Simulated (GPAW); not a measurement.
Two runs on GaS (P6_3/mmc).

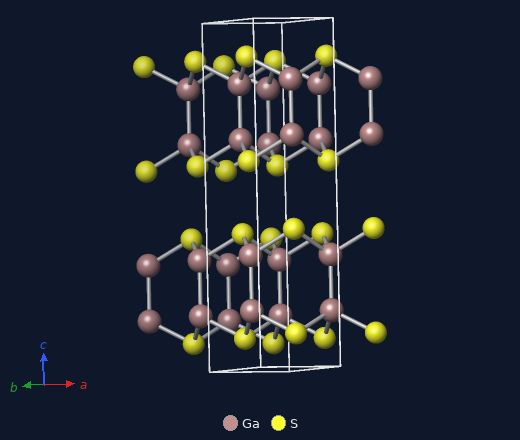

The structure (gallium pink, sulfur yellow). 2×3×1 cells are drawn.

It takes space group P6_3/mmc (No. 194, hexagonal). The conventional cell has a = 3.585 Å, b = 3.585 Å, c = 15.500 Å, α = 90.00°, β = 90.00°, γ = 120.00°. Nearest to Ga lie 3 S at 2.34 Å and 1 Ga at 2.48 Å. S has 3 Ga at 2.34 Å nearest. Farther neighbours and most contacts between anions are not listed.

```xyz
8
Lattice="3.5850 0.0000 0.0000 -1.7925 3.1047 0.0000 0.0000 0.0000 15.5000" Properties=species:S:1:pos:R:3 pbc="T T T"
Ga    0.0000    2.0698    2.6350
Ga    1.7925    1.0349   10.3850
Ga    0.0000    2.0698    5.1150
Ga    1.7925    1.0349   12.8650
S     0.0000    2.0698    9.3000
S     1.7925    1.0349    1.5500
S     0.0000    2.0698   13.9500
S     1.7925    1.0349    6.2000
```

The cell and positions come from the Crystallography Open Database and are kept as given unless a step says otherwise.

The first (GPAW, G0W0 on LDA, PAW, 6×6×1 mesh, 514 bands, screening to 120 eV, Godby-Needs plasmon pole) moved the gap on the mesh from 1.42 eV to 2.36 eV.

What gap does the second give (GPAW, one-shot HSE06 on LDA, PAW, 6×6×1 mesh, static)?

2.32 eV, that is −0.04 eV from the first. A hybrid holds a fixed share of exchange, and no screening is computed.

The 6×6×1 mesh is coarse for this cell, which bears on the long-range parts of exchange and screening.

Measured cost of this study's runs, whether or not they are used above (GPAW, GaS, 8 atoms, cutoff 450 eV), all on 4 MPI ranks of Arm Neoverse V1, shared host:

| run | level | k-mesh | bands | screening cutoff | frequencies | wall time |
| --- | --- | --- | --- | --- | --- | --- |
| SCF | LDA | 6×6×2 | – | – | – | 14 s |
| states at fixed density | LDA | 6×6×1 | 1118 | – | – | 2 min |
| G0W0 | LDA | 6×6×1 | 514 | 120 eV | plasmon pole | 8.4 min |
| hybrid levels | HSE06 on LDA | 6×6×1 | – | – | – | 5.1 s |

Each time is that of one step. Some steps read the files of earlier runs, which need not all be listed here.

[Paths, hosts, dates, memory and timing lines, banners, echoed tables and standing remarks are left out of the program output.]

[Logs are printed without paths, hosts, clocks, repeated set-up lines and the standing remarks that a program may print on its own settings, such as how far it seeks lower states.]

[Runs of the session that timed out or met a known fault of the program may be left out.]

[Hosts, paths, dates, database ids (printed as entryN), source tags and the programs' standing remarks are cut or masked in the printed files.]
